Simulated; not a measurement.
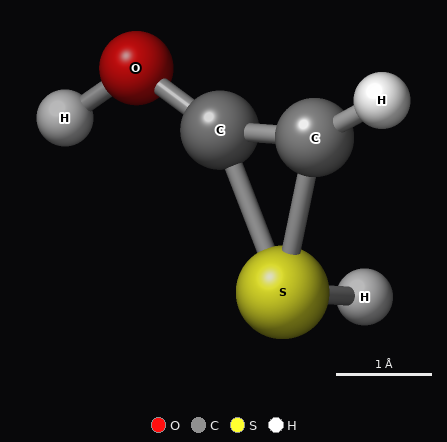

Figure 1. The input geometry (ball-and-stick view, seen at a tilt). Bond lengths as drawn: C–C 1.28 Å, C–H 1.08 Å, C–O 1.28 Å, C–S 1.80 to 1.83 Å, H–O 0.97 Å and H–S 1.36 Å.

**Single-point calculation, with input and output: C2H3OS (charge +1)**

C2H3OS, charge +1, computed with RKS PBE0-D4/def2-TZVPP.

The geometry is a minimum found at another level. The geometry comes from this level: PBE0-D4/def2-TZVP.

### Input
```yaml
crystal:
  periodic: [false, false, false]
  atoms:
    - {symbol: O, position_ang: [-1.469107, -0.710997, -0.481829]}
    - {symbol: C, position_ang: [-0.325259, -0.361910, -0.033635]}
    - {symbol: C, position_ang: [0.556411, -0.274804, 0.893053]}
    - {symbol: S, position_ang: [1.114004, 0.653889, -0.544661]}
    - {symbol: H, position_ang: [-1.543898, -0.734633, -1.448861]}
    - {symbol: H, position_ang: [0.973561, -0.489896, 1.863636]}
    - {symbol: H, position_ang: [0.694297, 1.918341, -0.247702]}
basis:
  gaussian: {orbitals: def2-TZVPP}
total_charge: 1
hamiltonian: {xc: pbe0, dispersion: d4}
output: {orbitals: {seedname: orbitals}}
```

Hardware: 2 threads of Arm Neoverse V2, 23 GiB of memory available, shared host.

Launch command:
```bash
dft run in.yaml --threads 2 --pin off --events-out ev --progress --plain --max-ram 4352MiB
```

### Log
```
Functional definition: PBE0
  name "PBE0"
  cite "Adamo & Barone, J. Chem. Phys. 110, 6158 (1999) doi:10.1063/1.478522"
  cite "Perdew, Burke & Ernzerhof, Phys. Rev. Lett. 77, 3865 (1996) doi:10.1103/PhysRevLett.77.3865"
  parent pbe
  parameter a = 0.25
  parameter kappa = 0.804
  parameter beta = 0.06672455060314922
  exchange = (1 - a)*pbe_x(kappa = kappa, mu = beta*pi^2/3) + a*exact_x
  correlation = pbe_c(beta = beta)
1003 factors; their error is unknown
mean field evaluation 1: about -14975.4157 eV, gradient 8.1e1 eV
mean field evaluation 2: about -14936.7734 eV, gradient 1.5e2 eV
mean field evaluation 4: about -14988.3685 eV, gradient 1.2e1 eV
mean field evaluation 8: about -14988.6493 eV, gradient 2.4e-1 eV
mean field evaluation 16: about -14988.6682 eV, gradient 3.0e-4 eV
mean field -14988.66824162 eV, -550.8233981954 hartree, gradient 6.7e-5 eV, S^2 0.000000; 0 other end points of the search recorded, 0 dependent functions left out
reference -14988.66826590 eV, -550.8233990877 hartree; 19, 19 occupied and 158, 158 virtual orbitals, 1003 factors
Total energy: -14988.76345899 eV, -550.8268973691 hartree
```

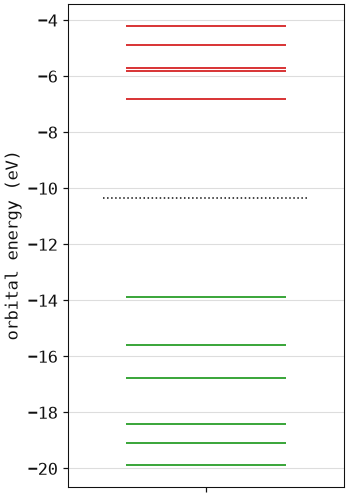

Figure 2. Orbital energies near the frontier; the dotted line parts filled from empty levels, and levels within 0.02 eV of each other stand side by side. Highest filled −13.89 eV, lowest empty −6.81 eV, 7.08 eV apart.

### Results in brief

- outcome: converged
- total energy: −14988.7635 eV
- mean-field energy: −14988.6683 eV
- dispersion energy: −0.0952 eV
- SCF solution under orbital rotations: stable
- HOMO: −13.89 eV
- LUMO: −6.81 eV
- wall time: 1.9 s (CPU time 3.7 s)
- peak memory: 0.35 GiB
